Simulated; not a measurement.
## Elastic-constant calculation of MoS2 (part 1 of 2)

MoS2 (6 atoms in the cell), computed with DFT, r2SCAN, all-electron LAPW, scalar-relativistic; elastic constants from stresses of strained cells, no spin polarisation.

The structure derives from an entry of the Crystallography Open Database. It belongs to a series of runs on one base structure; here: ions clamped.

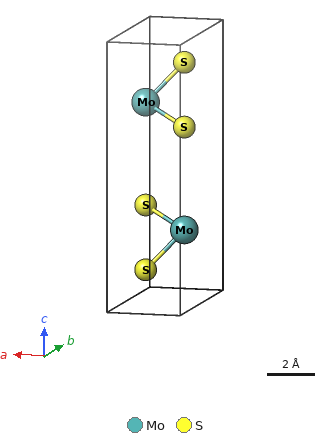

*The input geometry (ball-and-stick view of the cell of the calculation, seen at an oblique angle). An atom can appear more than once, as a periodic image.*

### Summary

| quantity | value |
| --- | --- |
| outcome | converged |
| space group (tolerance 0.01 Å) | P6₃/mmc (194) |
| electrons in bands (core shells apart) | 116 |
| free energy | −263861.1042 eV |
| Fermi energy | 10.925 eV |
| gap on the k-point mesh | 1.34 eV |
| pressure | 0.02 GPa |
| largest force (length of the vector) | 0.001 eV/Å |
| hardware | 2 threads of Arm Neoverse V2, 24 GiB of memory available, shared host |
| wall time | 4.6 min (CPU time 9.1 min) |
| peak memory | 1 GiB |

### The input
```yaml
crystal:
  lattice:
    - [3.18443393418, 0.0, 0.0]
    - [-1.59221696709, 2.75780068368, 0.0]
    - [0.0, 0.0, 12.97375339857]
  atoms:
    - { symbol: Mo, position: [0.333333333333, 0.666666666667, 0.25] }
    - { symbol: Mo, position: [0.666666666667, 0.333333333333, 0.75] }
    - { symbol: S, position: [0.333333333333, 0.666666666667, 0.630323062746] }
    - { symbol: S, position: [0.666666666667, 0.333333333333, 0.130323062746] }
    - { symbol: S, position: [0.333333333333, 0.666666666667, 0.869676937254] }
    - { symbol: S, position: [0.666666666667, 0.333333333333, 0.369676937254] }
kpoints:
  mp_grid: { grid: [8, 8, 2] }
scf:
  occupations: { method: fixed }
hamiltonian:
  xc: r2scan
  pseudopotentials: { kind: all_electron, lapw: { basis_error: 0.001 } }
elastic:
  mode: clamped_ion
  stencil: two_point
  amplitude: 0.005
```

Launched with:
```bash
dft run input.yaml --threads 2 --pin off --max-ram 6144MiB --backend cpu --events-out ev --progress --plain --runs-dir out
```

### Output
```
LAPW: plane waves up to 8.574 Å⁻¹, error target 1.0e-3 eV per atom; small_component_spin mean_spin; S in spheres of 1.039 Å, 14 of its electrons in bands, Dirac shells []; Mo in spheres of 1.295 Å, 30 of its electrons in bands, Dirac shells [] (how accurate: hamiltonian.pseudopotentials.lapw.basis_error, Limitations)
Engine: dft, aarch64-unknown-linux-gnu
Pseudopotentials: kind: all_electron
Pseudopotential: Mo, LAPW, valence charge 30, lapw/all_electron/scalar/gaussian/Mo, Koelling and Harmon's equation, gaussian nucleus
Pseudopotential: S, LAPW, valence charge 14, lapw/all_electron/scalar/gaussian/S, Koelling and Harmon's equation, gaussian nucleus
Functional definition: r2SCAN
  parameter k0 = 0.174
  parameter k1 = 0.065
  parameter a1 = 4.9479
  exchange = r2scan_x(k0 = k0, k1 = k1, a1 = a1)
  correlation = r2scan_c
davidson cushion auto → on  (no smearing: the cushion is to keep the highest requested band from converging to the state above it; pin scf.eigensolver.cushion to override)
Crystal: 6 atoms, lattice volume = 113.936 Å³
Basis set: ecut = 280.0904315364522 eV, 1241 PW (Γ), exchange–correlation at level 3
Bands: 70, of which v1, the nominal top of the filled ones, is band 58 counted from 1 (57 counted from 0)
Symmetry: 24 space group operations
Space group: P63/mmc (ITA 194), of the structure as read, at distance tolerance 4.8e-5 Å
k-points: 20 of 128
Non-local potential: Mo, projectors of the file, none
Non-local potential: S, projectors of the file, none
Initial density: superposition of atomic densities (chi_scale 0.1, normalization cell, long waves kept (reshape's long-wave potential 0.20 eV rms))
Initial wavefunctions: plane waves of lowest kinetic energy (no species holds an atomic orbital)
Functional: x = r2scan, c = r2scan; τ floored in thin density (d = 2e-4 eV/Å³)
iter 1 solved again at ethr=6.54e-3 eV; its pass at ethr=1.00e-1 eV (dr2=7.59e0 eV) is discarded
SCF iter   1: F=—  HF=-263863.658419 eV  |F-HF|=—  |Δ(HF+E_count)|=         —  Δρ=6.69e-2  dr2=7.59e0  dr2_τ=4.74e0  ethr=6.54e-3  ⟨swp⟩=2.0  Hψ=9174  notcnv=0
preconditioner: auto → Resta (q_TF=auto, 2.736 Å⁻¹)  ε∞=4.7  [insulator: Δε(μ)=1.155 eV  Ē_g=10.867 eV  n_scr=52 (ndim 8)  ℏωp=20.9 eV  f_vac=0.154  ε∞_Penn≈4.7]
SCF iter   2: F=—  HF=-263862.012597 eV  |F-HF|=—  |Δ(HF+E_count)|=    1.65e0  Δρ=3.45e-2  dr2=5.22e0  dr2_τ=9.26e0  ethr=6.54e-3  ⟨swp⟩=3.0  Hψ=4207  notcnv=0
iter 3 solved again at ethr=4.33e-4 eV; its pass at ethr=4.50e-3 eV (dr2=5.02e-1 eV) is discarded
SCF iter   3: F=—  HF=-263861.120514 eV  |F-HF|=—  |Δ(HF+E_count)|=   8.92e-1  Δρ=1.89e-2  dr2=5.02e-1  dr2_τ=6.92e-2  ethr=4.33e-4  ⟨swp⟩=2.0  Hψ=6850  notcnv=0
SCF iter   4: F=—  HF=-263861.119814 eV  |F-HF|=—  |Δ(HF+E_count)|=         —  Δρ=4.45e-3  dr2=6.69e-2  dr2_τ=1.03e-1  ethr=4.33e-4  ⟨swp⟩=3.0  Hψ=4378  notcnv=0
the basis was enlarged: its passes take 5.1 MiB over the memory plan, 2 of 2 planned eigensolver slots
SCF iter   5: F=—  HF=-263861.107138 eV  |F-HF|=—  |Δ(HF+E_count)|=   1.27e-2  Δρ=2.41e-3  dr2=1.42e-2  dr2_τ=2.15e-2  ethr=5.77e-5  ⟨swp⟩=3.0  Hψ=4310  notcnv=0
SCF iter   6: F=—  HF=-263861.104533 eV  |F-HF|=—  |Δ(HF+E_count)|=   2.60e-3  Δρ=9.58e-4  dr2=2.08e-3  dr2_τ=2.18e-3  ethr=1.23e-5  ⟨swp⟩=2.4  Hψ=4171  notcnv=0
SCF iter   7: F=—  HF=-263861.104198 eV  |F-HF|=—  |Δ(HF+E_count)|=   3.35e-4  Δρ=8.80e-5  dr2=1.86e-5  dr2_τ=2.10e-5  ethr=1.79e-6  ⟨swp⟩=3.0  Hψ=4229  notcnv=0
SCF iter   8: F=—  HF=-263861.104214 eV  |F-HF|=—  |Δ(HF+E_count)|=   1.62e-5  Δρ=5.44e-5  dr2=7.28e-6  dr2_τ=2.50e-5  ethr=1.60e-8  ⟨swp⟩=3.5  Hψ=4608  notcnv=0
SCF iter   9: F=—  HF=-263861.104213 eV  |F-HF|=—  |Δ(HF+E_count)|=   5.83e-7  Δρ=1.00e-5  dr2=2.31e-7  dr2_τ=2.51e-6  ethr=6.27e-9  ⟨swp⟩=3.0  Hψ=4344  notcnv=0
SCF iter  10: F=—  HF=-263861.104213 eV  |F-HF|=—  |Δ(HF+E_count)|=   2.65e-8  Δρ=2.22e-6  dr2=5.99e-9  dr2_τ=1.00e-8  ethr=2.00e-10  ⟨swp⟩=3.0  Hψ=4276  notcnv=0
SCF iter  11: F=—  HF=-263861.104213 eV  |F-HF|=—  |Δ(HF+E_count)|=   6.81e-9  Δρ=6.29e-7  dr2=4.81e-10  dr2_τ=4.05e-9  ethr=1.77e-11 (applied; sched 5.17e-12)  ⟨swp⟩=3.0  Hψ=4271  notcnv=0
SCF iter  12: F=—  HF=-263861.104213 eV  |F-HF|=—  |Δ(HF+E_count)|=  4.66e-10  Δρ=2.24e-7  dr2=1.23e-10  dr2_τ=3.08e-10  ethr=1.72e-11 (applied; sched 1.00e-12)  ⟨swp⟩=2.0  Hψ=4160  notcnv=0
SCF iter  13: F=—  HF=-263861.104213 eV  |F-HF|=—  |Δ(HF+E_count)|=  1.16e-10  Δρ=4.57e-8  dr2=4.53e-12  dr2_τ=5.96e-12  ethr=1.72e-11 (applied; sched 1.00e-12)  ⟨swp⟩=2.0  Hψ=4160  notcnv=0
SCF iter  14: F=—  HF=-263861.104213 eV  |F-HF|=—  |Δ(HF+E_count)|=  1.16e-10  Δρ=1.13e-8  dr2=2.00e-13  dr2_τ=2.13e-13  ethr=1.72e-11 (applied; sched 1.00e-12)  ⟨swp⟩=2.0  Hψ=4160  notcnv=0
SCF iter  15: F=—  HF=-263861.104213 eV  |F-HF|=—  |Δ(HF+E_count)|=    0.00e0  Δρ=3.51e-9  dr2=4.09e-14  dr2_τ=1.21e-13  ethr=1.72e-11 (applied; sched 1.00e-12)  ⟨swp⟩=2.0  Hψ=4160  notcnv=0
SCF iter  16: F=-263861.104213 eV  HF=-263861.104213 eV  |F-HF|=1.75e-10  |Δ(HF+E_count)|=  1.16e-10  Δρ=1.06e-9  dr2=3.27e-15  dr2_τ=3.28e-15  ethr=1.72e-11 (applied; sched 1.00e-12)  ⟨swp⟩=2.0  Hψ=4160  notcnv=0
SCF 1 converged in 16 iterations: F = -263861.104213 eV  dr2 = 3.27e-15
Initial density: handed on by an earlier stage of this run
Initial wavefunctions: those handed on with the density
iter 1 solved again at ethr=1.00e-12 eV; its pass at ethr=1.00e-1 eV (dr2=7.46e-12 eV) is discarded
SCF iter   1: F=—  HF=-263861.104211 eV  |F-HF|=—  |Δ(HF+E_count)|=         —  Δρ=1.47e-7  dr2=1.47e-11  dr2_τ=2.74e-12  ethr=1.52e-11 (applied; sched 1.00e-12)  ⟨swp⟩=3.0  Hψ=6368  notcnv=0
preconditioner: auto → Resta (q_TF=auto, 2.736 Å⁻¹)  ε∞=5.1  [insulator: Δε(μ)=1.336 eV  Ē_g=10.261 eV  n_scr=52 (ndim 8)  ℏωp=20.9 eV  f_vac=0.177  ε∞_Penn≈5.1]
SCF iter   2: F=—  HF=-263861.104213 eV  |F-HF|=—  |Δ(HF+E_count)|=   2.16e-6  Δρ=8.97e-8  dr2=1.41e-11  dr2_τ=1.43e-11  ethr=1.95e-11 (applied; sched 1.00e-12)  ⟨swp⟩=3.0  Hψ=4629  notcnv=0
SCF iter   3: F=—  HF=-263861.104213 eV  |F-HF|=—  |Δ(HF+E_count)|=  2.33e-10  Δρ=4.54e-8  dr2=1.24e-12  dr2_τ=1.54e-13  ethr=1.72e-11 (applied; sched 1.00e-12)  ⟨swp⟩=2.0  Hψ=4160  notcnv=0
SCF iter   4: F=—  HF=-263861.104213 eV  |F-HF|=—  |Δ(HF+E_count)|=  1.75e-10  Δρ=3.42e-8  dr2=7.51e-13  dr2_τ=1.53e-13  ethr=1.72e-11 (applied; sched 1.00e-12)  ⟨swp⟩=2.0  Hψ=4160  notcnv=0
SCF iter   5: F=—  HF=-263861.104213 eV  |F-HF|=—  |Δ(HF+E_count)|=  5.82e-11  Δρ=2.18e-8  dr2=3.17e-13  dr2_τ=5.05e-14  ethr=1.72e-11 (applied; sched 1.00e-12)  ⟨swp⟩=2.0  Hψ=4160  notcnv=0
SCF iter   6: F=—  HF=-263861.104213 eV  |F-HF|=—  |Δ(HF+E_count)|=  1.75e-10  Δρ=1.79e-8  dr2=2.17e-13  dr2_τ=4.07e-14  ethr=1.72e-11 (applied; sched 1.00e-12)  ⟨swp⟩=2.0  Hψ=4160  notcnv=0
SCF iter   7: F=—  HF=-263861.104213 eV  |F-HF|=—  |Δ(HF+E_count)|=  2.91e-10  Δρ=1.35e-8  dr2=1.25e-13  dr2_τ=2.19e-14  ethr=1.72e-11 (applied; sched 1.00e-12)  ⟨swp⟩=2.0  Hψ=4160  notcnv=0
SCF iter   8: F=-263861.104213 eV  HF=-263861.104213 eV  |F-HF|=0.00e0  |Δ(HF+E_count)|=  1.16e-10  Δρ=1.01e-8  dr2=7.06e-14  dr2_τ=1.27e-14  ethr=1.72e-11 (applied; sched 1.00e-12)  ⟨swp⟩=2.0  Hψ=4160  notcnv=0
SCF 2 converged in 8 iterations: F = -263861.104213 eV  dr2 = 7.06e-14
Crystal: 6 atoms, lattice volume = 113.366 Å³
Basis set: ecut = 281.02797382227084 eV, 1241 PW (Γ), exchange–correlation at level 3
Symmetry: 8 space group operations
k-points: 42 of 128
Initial wavefunctions: plane waves of lowest kinetic energy (no species holds an atomic orbital; no wavefunctions were taken with the density)
iter 1 solved again at ethr=1.03e-6 eV; its pass at ethr=1.00e-1 eV (dr2=1.19e-3 eV) is discarded
SCF iter   1: F=—  HF=-263861.102158 eV  |F-HF|=—  |Δ(HF+E_count)|=         —  Δρ=6.03e-4  dr2=1.29e-3  dr2_τ=5.81e-4  ethr=1.03e-6  ⟨swp⟩=4.5  Hψ=23392  notcnv=0
preconditioner: auto → Resta (q_TF=auto, 2.739 Å⁻¹)  ε∞=5.1  [insulator: Δε(μ)=1.345 eV  Ē_g=10.290 eV  n_scr=52 (ndim 8)  ℏωp=20.9 eV  f_vac=0.176  ε∞_Penn≈5.1]
SCF iter   2: F=—  HF=-263861.101995 eV  |F-HF|=—  |Δ(HF+E_count)|=   1.62e-4  Δρ=4.22e-4  dr2=3.21e-4  dr2_τ=6.13e-4  ethr=1.03e-6  ⟨swp⟩=3.0  Hψ=9024  notcnv=0
SCF iter   3: F=—  HF=-263861.101912 eV  |F-HF|=—  |Δ(HF+E_count)|=   8.33e-5  Δρ=2.00e-4  dr2=7.68e-5  dr2_τ=3.27e-6  ethr=2.77e-7  ⟨swp⟩=2.2  Hψ=8747  notcnv=0
iter 4 solved again at ethr=4.02e-9 eV; its pass at ethr=6.62e-8 eV (dr2=4.67e-6 eV) is discarded
SCF iter   4: F=—  HF=-263861.101905 eV  |F-HF|=—  |Δ(HF+E_count)|=   6.99e-6  Δρ=5.84e-5  dr2=4.64e-6  dr2_τ=5.94e-7  ethr=4.02e-9  ⟨swp⟩=2.0  Hψ=15446  notcnv=0
SCF iter   5: F=—  HF=-263861.101906 eV  |F-HF|=—  |Δ(HF+E_count)|=   9.58e-7  Δρ=9.10e-6  dr2=1.58e-7  dr2_τ=4.08e-7  ethr=4.00e-9  ⟨swp⟩=3.0  Hψ=9365  notcnv=0
SCF iter   6: F=—  HF=-263861.101906 eV  |F-HF|=—  |Δ(HF+E_count)|=   6.50e-8  Δρ=2.21e-6  dr2=6.55e-9  dr2_τ=5.39e-8  ethr=1.37e-10  ⟨swp⟩=3.0  Hψ=9646  notcnv=0
SCF iter   7: F=—  HF=-263861.101906 eV  |F-HF|=—  |Δ(HF+E_count)|=   4.66e-9  Δρ=6.34e-7  dr2=7.40e-10  dr2_τ=4.00e-9  ethr=1.77e-11 (applied; sched 5.65e-12)  ⟨swp⟩=3.0  Hψ=8954  notcnv=0
SCF iter   8: F=—  HF=-263861.101906 eV  |F-HF|=—  |Δ(HF+E_count)|=  2.91e-10  Δρ=2.34e-7  dr2=9.07e-11  dr2_τ=6.63e-11  ethr=1.73e-11 (applied; sched 1.00e-12)  ⟨swp⟩=2.3  Hψ=8750  notcnv=0
SCF iter   9: F=—  HF=-263861.101906 eV  |F-HF|=—  |Δ(HF+E_count)|=  3.49e-10  Δρ=5.38e-8  dr2=4.66e-12  dr2_τ=4.06e-13  ethr=1.72e-11 (applied; sched 1.00e-12)  ⟨swp⟩=2.0  Hψ=8736  notcnv=0
SCF iter  10: F=—  HF=-263861.101906 eV  |F-HF|=—  |Δ(HF+E_count)|=  5.82e-11  Δρ=2.10e-8  dr2=1.05e-12  dr2_τ=3.22e-12  ethr=1.72e-11 (applied; sched 1.00e-12)  ⟨swp⟩=2.0  Hψ=8736  notcnv=0
SCF iter  11: F=—  HF=-263861.101906 eV  |F-HF|=—  |Δ(HF+E_count)|=  1.75e-10  Δρ=3.41e-9  dr2=1.67e-14  dr2_τ=3.03e-13  ethr=1.72e-11 (applied; sched 1.00e-12)  ⟨swp⟩=2.0  Hψ=8736  notcnv=0
SCF iter  12: F=-263861.101906 eV  HF=-263861.101906 eV  |F-HF|=1.16e-10  |Δ(HF+E_count)|=  2.91e-10  Δρ=1.67e-9  dr2=4.15e-15  dr2_τ=7.97e-15  ethr=1.72e-11 (applied; sched 1.00e-12)  ⟨swp⟩=2.0  Hψ=8736  notcnv=0
SCF 3 converged in 12 iterations: F = -263861.101906 eV  dr2 = 4.15e-15
Crystal: 6 atoms, lattice volume = 114.506 Å³
Basis set: ecut = 279.16066969888925 eV, 1241 PW (Γ), exchange–correlation at level 3
iter 1 solved again at ethr=1.17e-6 eV; its pass at ethr=1.00e-1 eV (dr2=1.35e-3 eV) is discarded
SCF iter   1: F=—  HF=-263861.102316 eV  |F-HF|=—  |Δ(HF+E_count)|=         —  Δρ=5.87e-4  dr2=1.23e-3  dr2_τ=5.26e-4  ethr=1.17e-6  ⟨swp⟩=4.5  Hψ=23183  notcnv=0
preconditioner: auto → Resta (q_TF=auto, 2.734 Å⁻¹)  ε∞=5.1  [insulator: Δε(μ)=1.304 eV  Ē_g=10.232 eV  n_scr=52 (ndim 8)  ℏωp=20.8 eV  f_vac=0.177  ε∞_Penn≈5.1]
SCF iter   2: F=—  HF=-263861.102162 eV  |F-HF|=—  |Δ(HF+E_count)|=   1.54e-4  Δρ=4.14e-4  dr2=3.13e-4  dr2_τ=5.66e-4  ethr=1.06e-6  ⟨swp⟩=3.0  Hψ=9012  notcnv=0
SCF iter   3: F=—  HF=-263861.102082 eV  |F-HF|=—  |Δ(HF+E_count)|=   8.04e-5  Δρ=1.97e-4  dr2=7.56e-5  dr2_τ=3.45e-6  ethr=2.70e-7  ⟨swp⟩=2.1  Hψ=8744  notcnv=0
iter 4 solved again at ethr=4.13e-9 eV; its pass at ethr=6.52e-8 eV (dr2=4.79e-6 eV) is discarded
SCF iter   4: F=—  HF=-263861.102076 eV  |F-HF|=—  |Δ(HF+E_count)|=   6.49e-6  Δρ=5.86e-5  dr2=4.76e-6  dr2_τ=9.98e-7  ethr=4.13e-9  ⟨swp⟩=2.0  Hψ=15441  notcnv=0
SCF iter   5: F=—  HF=-263861.102076 eV  |F-HF|=—  |Δ(HF+E_count)|=   9.52e-7  Δρ=9.82e-6  dr2=1.96e-7  dr2_τ=9.49e-7  ethr=4.11e-9  ⟨swp⟩=3.0  Hψ=9359  notcnv=0
SCF iter   6: F=—  HF=-263861.102077 eV  |F-HF|=—  |Δ(HF+E_count)|=   5.93e-8  Δρ=2.72e-6  dr2=1.00e-8  dr2_τ=9.72e-8  ethr=1.69e-10  ⟨swp⟩=3.0  Hψ=9371  notcnv=0
SCF iter   7: F=—  HF=-263861.102077 eV  |F-HF|=—  |Δ(HF+E_count)|=   4.89e-9  Δρ=7.22e-7  dr2=9.58e-10  dr2_τ=2.64e-9  ethr=1.82e-11 (applied; sched 8.66e-12)  ⟨swp⟩=3.0  Hψ=9111  notcnv=0
SCF iter   8: F=—  HF=-263861.102077 eV  |F-HF|=—  |Δ(HF+E_count)|=   1.34e-9  Δρ=2.41e-7  dr2=9.57e-11  dr2_τ=1.32e-10  ethr=1.73e-11 (applied; sched 1.00e-12)  ⟨swp⟩=2.5  Hψ=8772  notcnv=0
SCF iter   9: F=—  HF=-263861.102077 eV  |F-HF|=—  |Δ(HF+E_count)|=  5.82e-11  Δρ=5.83e-8  dr2=5.50e-12  dr2_τ=1.12e-11  ethr=1.72e-11 (applied; sched 1.00e-12)  ⟨swp⟩=2.0  Hψ=8736  notcnv=0
SCF iter  10: F=—  HF=-263861.102077 eV  |F-HF|=—  |Δ(HF+E_count)|=  6.98e-10  Δρ=1.83e-8  dr2=6.02e-13  dr2_τ=1.20e-12  ethr=1.72e-11 (applied; sched 1.00e-12)  ⟨swp⟩=2.0  Hψ=8736  notcnv=0
SCF iter  11: F=-263861.102077 eV  HF=-263861.102077 eV  |F-HF|=1.75e-10  |Δ(HF+E_count)|=  4.66e-10  Δρ=6.31e-9  dr2=8.75e-14  dr2_τ=3.74e-14  ethr=1.72e-11 (applied; sched 1.00e-12)  ⟨swp⟩=2.0  Hψ=8736  notcnv=0
SCF 4 converged in 11 iterations: F = -263861.102077 eV  dr2 = 8.75e-14
iter 1 solved again at ethr=1.16e-7 eV; its pass at ethr=1.00e-1 eV (dr2=1.34e-4 eV) is discarded
SCF iter   1: F=—  HF=-263861.101688 eV  |F-HF|=—  |Δ(HF+E_count)|=         —  Δρ=3.16e-4  dr2=1.31e-4  dr2_τ=2.62e-4  ethr=1.16e-7  ⟨swp⟩=5.3  Hψ=11898  notcnv=0
preconditioner: auto → Resta (q_TF=auto, 2.739 Å⁻¹)  ε∞=5.1  [insulator: Δε(μ)=1.279 eV  Ē_g=10.295 eV  n_scr=52 (ndim 8)  ℏωp=20.9 eV  f_vac=0.174  ε∞_Penn≈5.1]
SCF iter   2: F=—  HF=-263861.101666 eV  |F-HF|=—  |Δ(HF+E_count)|=   2.23e-5  Δρ=2.42e-4  dr2=1.69e-4  dr2_τ=9.51e-5  ethr=1.13e-7  ⟨swp⟩=3.0  Hψ=4256  notcnv=0
SCF iter   3: F=—  HF=-263861.101645 eV  |F-HF|=—  |Δ(HF+E_count)|=   2.03e-5  Δρ=1.29e-4  dr2=2.46e-5  dr2_τ=7.25e-6  ethr=1.13e-7  ⟨swp⟩=2.6  Hψ=4194  notcnv=0
SCF iter   4: F=—  HF=-263861.101649 eV  |F-HF|=—  |Δ(HF+E_count)|=   3.18e-6  Δρ=5.95e-5  dr2=5.32e-6  dr2_τ=3.37e-6  ethr=2.12e-8  ⟨swp⟩=3.0  Hψ=4241  notcnv=0
iter 5 solved again at ethr=2.56e-10 eV; its pass at ethr=4.59e-9 eV (dr2=2.97e-7 eV) is discarded
SCF iter   5: F=—  HF=-263861.101649 eV  |F-HF|=—  |Δ(HF+E_count)|=   1.82e-7  Δρ=1.26e-5  dr2=2.96e-7  dr2_τ=7.80e-8  ethr=2.56e-10  ⟨swp⟩=2.0  Hψ=7418  notcnv=0
SCF iter   6: F=—  HF=-263861.101649 eV  |F-HF|=—  |Δ(HF+E_count)|=   3.47e-8  Δρ=2.45e-6  dr2=9.07e-9  dr2_τ=4.68e-8  ethr=2.56e-10  ⟨swp⟩=3.0  Hψ=4304  notcnv=0
SCF iter   7: F=—  HF=-263861.101649 eV  |F-HF|=—  |Δ(HF+E_count)|=   5.76e-9  Δρ=7.24e-7  dr2=1.07e-9  dr2_τ=1.21e-8  ethr=1.90e-11 (applied; sched 7.82e-12)  ⟨swp⟩=3.0  Hψ=4470  notcnv=0
SCF iter   8: F=—  HF=-263861.101649 eV  |F-HF|=—  |Δ(HF+E_count)|=  5.24e-10  Δρ=1.98e-7  dr2=7.73e-11  dr2_τ=2.26e-10  ethr=1.72e-11 (applied; sched 1.00e-12)  ⟨swp⟩=2.0  Hψ=4160  notcnv=0
SCF iter   9: F=—  HF=-263861.101649 eV  |F-HF|=—  |Δ(HF+E_count)|=  6.98e-10  Δρ=4.60e-8  dr2=3.19e-12  dr2_τ=2.48e-12  ethr=1.72e-11 (applied; sched 1.00e-12)  ⟨swp⟩=2.0  Hψ=4160  notcnv=0
SCF iter  10: F=—  HF=-263861.101649 eV  |F-HF|=—  |Δ(HF+E_count)|=  1.16e-10  Δρ=1.02e-8  dr2=1.44e-13  dr2_τ=1.78e-13  ethr=1.72e-11 (applied; sched 1.00e-12)  ⟨swp⟩=2.0  Hψ=4160  notcnv=0
SCF iter  11: F=-263861.101649 eV  HF=-263861.101649 eV  |F-HF|=2.33e-10  |Δ(HF+E_count)|=    0.00e0  Δρ=3.40e-9  dr2=1.81e-14  dr2_τ=8.04e-14  ethr=1.72e-11 (applied; sched 1.00e-12)  ⟨swp⟩=2.0  Hψ=4160  notcnv=0
SCF 5 converged in 11 iterations: F = -263861.101649 eV  dr2 = 1.81e-14
Basis set: ecut = 279.16066969888914 eV, 1241 PW (Γ), exchange–correlation at level 3
iter 1 solved again at ethr=1.42e-7 eV; its pass at ethr=1.00e-1 eV (dr2=1.65e-4 eV) is discarded
```
